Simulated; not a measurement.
Single-point calculation, with input and output: YSi2

YSi2 (P6/mmm, 3 atoms in the cell), computed with DFT PBEsol, scalar-relativistic, plane waves, PAW, no spin polarisation.

The structure derives from an entry of the Crystallography Open Database. Figures and captions count atoms from 1; the log counts them from 0 in places.

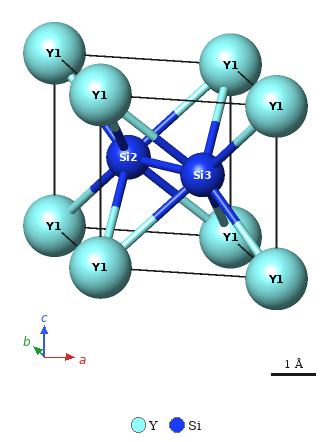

Figure 1. The structure (ball-and-stick view of the cell of the calculation, seen slightly off an axis; atoms are numbered from 1 in the order of the input). Near neighbours in the crystal (not all of them lie inside the picture): Y has 12 Si at 3.14 Å; Si has 3 Si at 2.40 Å and 6 Y at 3.14 Å.

Summary:

| quantity | value |
| --- | --- |
| outcome | converged |
| space group (tolerance 0.01 Å) | P6/mmm (191) |
| electrons treated | 19 |
| free energy | −5039.8079 eV |
| Fermi energy | 10.102 eV |
| gap on the k-point mesh | none (metallic) |
| pressure | −6.51 GPa |
| largest force (length of the vector) | under 0.001 eV/Å |
| hardware | 1 thread of Arm Neoverse V2, 24 GiB of memory available, shared host |
| wall time | 4.4 s |
| peak memory | 0.37 GiB |

Notes:

The cell is under a tension of 6.5 GPa at this level, so it is not at its equilibrium volume.

Input file:
```yaml
crystal:
  lattice:
    - [4.1641, 0.0, 0.0]
    - [-2.08205, 3.6062163839, 0.0]
    - [0.0, 0.0, 4.0487]
  atoms:
    - { symbol: "Y", position: [0.0, 0.0, 0.0] }
    - { symbol: Si, position: [0.3333333333, 0.6666666667, 0.5] }
    - { symbol: Si, position: [0.6666666667, 0.3333333333, 0.5] }
basis:
  ecutwfc: 420
kpoints:
  mp_grid: { grid: [12, 12, 10] }
hamiltonian:
  xc: pbesol
scf:
  occupations: { method: methfessel_paxton, width: 0.35 }
output:
  forces: true
  stress: true
  eigenvalues: true
```

Command:
```bash
dft run input.yaml --threads 1 --pin off --max-ram 2048MiB --backend cpu --events-out ev --progress --plain --runs-dir out
```

The program's output:
```
Engine: dft, aarch64-unknown-linux-gnu
Pseudopotentials: kind: paw
Pseudopotential: Y, paw, valence charge 11, recommended cutoff 420 eV (normal), Y.paw
Pseudopotential: Si, paw, valence charge 4, recommended cutoff 420 eV (normal), Si.paw
Functional definition: PBEsol
  exchange = pbesol_x
  correlation = pbesol_c
Crystal: 3 atoms, lattice volume = 60.798 Å³
Basis set: ecut = 420 eV, 1183 PW (Γ), exchange–correlation on 60×60×60 points (8 copies of the dense FFT grid, shifted against one another)
Bands: 14, of which v1, the nominal top of the filled ones, is band 10 counted from 1 (9 counted from 0)
Symmetry: 24 space group operations
Space group: P6/mmm (ITA 191), of the structure as read, at distance tolerance 3.9e-5 Å
k-points: 114 of 1440
Non-local potential: Y, projectors of the file, l = 0: 3, l = 1: 2, l = 2: 2, l = 3: 1
Non-local potential: Si, projectors of the file, l = 0: 2, l = 1: 2, l = 2: 2
PAW form: soft (Blöchl's): semilocal exchange-correlation on the pseudo side does not see the compensation charge
PAW frozen core: Y, regenerated for the run's functional, and the local potential with it (the file was generated under x = pbe(κ = 0.804, μ = 0.2195149727645171), c = pbe(β = 0.06672455060314922))
PAW frozen core: Si, regenerated for the run's functional, and the local potential with it (the file was generated under x = pbe(κ = 0.804, μ = 0.2195149727645171), c = pbe(β = 0.06672455060314922))
PAW one-centre angular grid: Y, 590 points (default); XC on 64 Gauss nodes
PAW one-centre angular grid: Si, 110 points (default); XC on 64 Gauss nodes
Initial density: superposition of atomic densities (neutral atoms: chi_scale 0, normalization atom), corrected by the library's trained network
Initial wavefunctions: pseudopotential atomic-orbital guess
Functional: x = pbesol(κ = 0.804, μ = 0.12345679012345678), c = pbesol(β = 0.046)
SCF iter   1: F=—  HF=-5039.809016 eV  |F-HF|=—  |Δ(HF+E_count)|=         —  Δρ=2.01e-3  dr2=3.58e-3  ethr=1.77e-3  ⟨swp⟩=4.5  Hψ=8551  notcnv=0
preconditioner: auto → none  [metal: Δε(μ)=0.026 eV  Ē_g=7.001 eV  σ=0.350 eV  W_gap=0.06  n_scr=8 (ndim 8)  ℏωp=15.8 eV  f_vac=0.000  D(μ)=1.69/eV (n_scr^D=8)  sad-step TF]
SCF iter   2: F=—  HF=-5039.808149 eV  |F-HF|=—  |Δ(HF+E_count)|=   8.67e-4  S|Δr|=    0.00e0  Δρ=1.15e-3  dr2=1.11e-3  ethr=1.88e-5  ⟨swp⟩=1.9  Hψ=3109  notcnv=0
SCF iter   3: F=—  HF=-5039.807965 eV  |F-HF|=—  |Δ(HF+E_count)|=   1.84e-4  S|Δr|=    0.00e0  Δρ=2.24e-4  dr2=5.94e-5  ethr=5.85e-6  ⟨swp⟩=2.3  Hψ=1997  notcnv=0
SCF iter   4: F=—  HF=-5039.807938 eV  |F-HF|=—  |Δ(HF+E_count)|=   2.68e-5  S|Δr|=    0.00e0  Δρ=8.34e-5  dr2=5.38e-6  ethr=3.12e-7  ⟨swp⟩=2.7  Hψ=2511  notcnv=0
SCF iter   5: F=—  HF=-5039.807937 eV  |F-HF|=—  |Δ(HF+E_count)|=   9.92e-7  S|Δr|=    0.00e0  Δρ=2.16e-5  dr2=2.82e-7  ethr=2.83e-8  ⟨swp⟩=2.0  Hψ=2532  notcnv=0
SCF iter   6: F=-5039.807937 eV  HF=-5039.807937 eV  |F-HF|=4.03e-8  |Δ(HF+E_count)|=   8.09e-8  S|Δr|=    0.00e0  Δρ=6.37e-6  dr2=5.51e-8  ethr=5.26e-10  ⟨swp⟩=5.1  Hψ=7517  notcnv=0
SCF 1 converged in 6 iterations: F = -5039.807937 eV  dr2 = 5.51e-8
  greatest PAW one-centre occupation: 0.992 electrons in one spin orbital (limit 2), on the Y atom at site 0 (counted from 0), in its partial waves of l = 0
SCF converged after 6 iterations
Stability not checked: this state was not tested for a lower state beside it, because cold or Methfessel-Paxton smearing, or corrected tetrahedra, fill the levels in a way that the test cannot read (fill_not_monotonic; see scf.lower_state_search)
Free energy (F): -5039.807937 eV
Harris-Foulkes:  -5039.807937 eV  (|F-HF|=4.03e-8)
Internal energy: -5039.803434 eV  (E = F + TS)
E sigma→0 (E₀):  -5039.806811 eV
Entropy (-TS):   -0.004503 eV (-1.501 meV/atom)
Fermi energy:    10.101838 eV
--- Per-component energies (eV) ---
  E_band       = -82.670024
  E_kinetic    = 385.668189
  E_local      = -631.251998  (includes V_loc(G=0)·N_el)
  E_nonlocal   = 102.330330
  E_hartree    = 206.478174
  E_xc         = -282.330912
  E_vxc        = -293.491640  (∫ρ·V_xc dr)
  E_paw        = -3770.707855  (= ΣΔE_a)
  E_vpaw       = -58.882617  (= ΣTr[D̂ρ^β])
  E_aug_tail   = 0.000015  (compensation charges beyond the density's cutoff)
  E_ewald      = -1050.201271
  E_core_change = 0.211894  (= ΣΔE_core)
  E_smearing   = -0.004503  (= −TS)
  E_closure    = 0.000000  (closes the sum)
  Σ components = -5039.807937   (vs F -5039.807937, Δ=0.00e0)
--- Forces (eV/Å), atoms counted from 1 ---
  atom   1  Y     -0.00000000     0.00000000     0.00000000
  atom   2  Si    -0.00000000     0.00000000     0.00000000
  atom   3  Si    -0.00000000    -0.00000000     0.00000000
  max |Σ_I F_I| component: 1.11e-16 eV/Å
--- Stress (GPa, compression-positive) ---
       -6.411074       0.000000      -0.000000
        0.000000      -6.411074      -0.000000
       -0.000000      -0.000000      -6.696196
  P = ⅓ Tr σ = -6.5061 GPa (-65.061 kbar)
--- Band table (eV; the first three rows and the last of 114) ---
  k-point 0: bands = ["-32.6677", "-12.6680", "-12.6680", "-12.6668", "-1.6166", "6.8649", "6.8649", "8.0099", "8.6050", "8.8516", "11.1334", "11.1334", "12.5160", "12.5160"]
  k-point 1: bands = ["-32.6672", "-12.6805", "-12.6668", "-12.6668", "-1.5438", "6.9243", "6.9243", "7.2182", "8.6673", "9.5839", "10.6785", "10.6785", "13.1336", "13.1336"]
  k-point 2: bands = ["-32.6658", "-12.7159", "-12.6637", "-12.6637", "-1.3419", "6.1564", "7.0945", "7.0945", "8.8459", "10.0263", "10.0263", "10.5611", "12.4234", "12.4234"]
  k-point 113: bands = ["-32.6551", "-12.7613", "-12.7363", "-12.7363", "1.4521", "1.4521", "5.3319", "7.2256", "7.2256", "11.3454", "12.4031", "12.4031", "13.9278", "14.1169"]
```

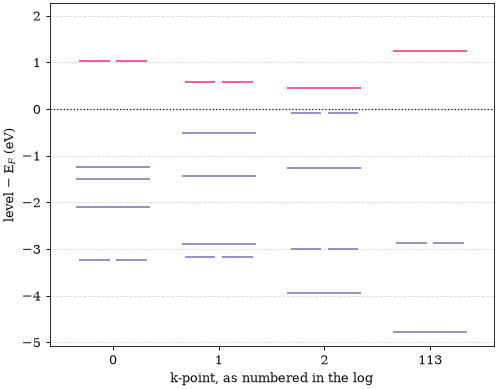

Figure 2. Kohn–Sham levels near the Fermi level (dotted) at the few k-points that the log prints; levels within 0.02 eV of each other stand side by side. The system is metallic on the full mesh.
